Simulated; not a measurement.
# Bands of BaAlSiH along high-symmetry lines

BaAlSiH, trigonal, space group P3m1 (No. 156), a = 4.267 Å and c = 5.016 Å. The bands below were taken from an LDA calculation by the program (a plane-wave cutoff of 420 eV and 9 × 9 × 8 k-points). Dots are the computed points. Zero is the top of the valence band.

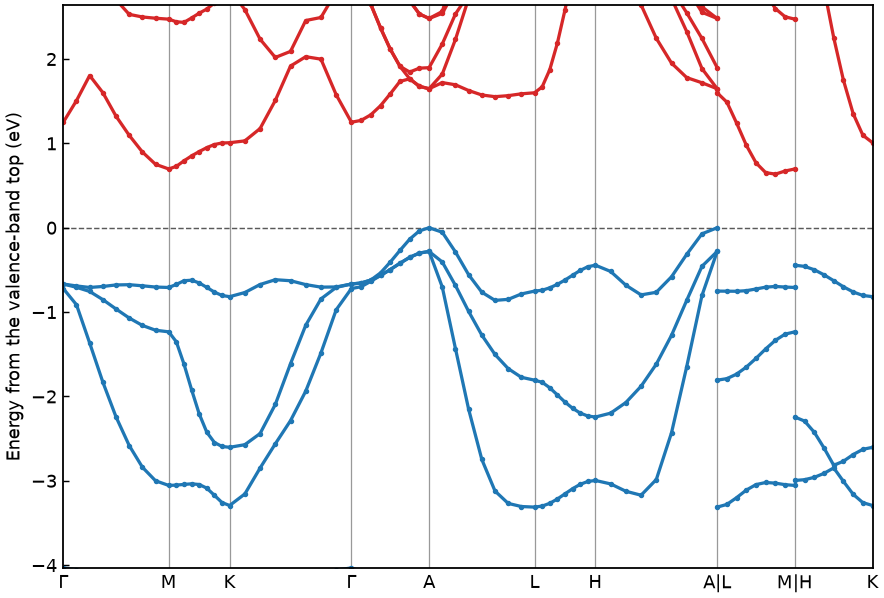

Along this path the valence-band top lies at A and the conduction-band bottom between M and L (about 25 % of the way from M). The gap between them is 0.64 eV and indirect; the smallest vertical gap is 1.33 eV, between M and L (about 25 % of the way from M). The uppermost set of filled bands, three in number, spans 3.3 eV on these lines. Gaps from LDA tend to fall short of measured ones, often by a third or more. The run leaves out spin–orbit coupling, which splits some of these bands by up to a few tenths of an eV. The structure is taken as given: this run doesn't tell whether it is the form that the compound takes at room conditions.

Run times and hardware (LDA, BaAlSiH, 4 atoms, k-mesh 9×9×8, cutoff 420 eV), all on 2 threads of Arm Neoverse V2, shared host:

| run | dense mesh | wall time |
| --- | --- | --- |
| cell relaxation | – | 22 s |
| SCF, dense-mesh levels and bands, from a saved state | 18×18×12 | 26 s |
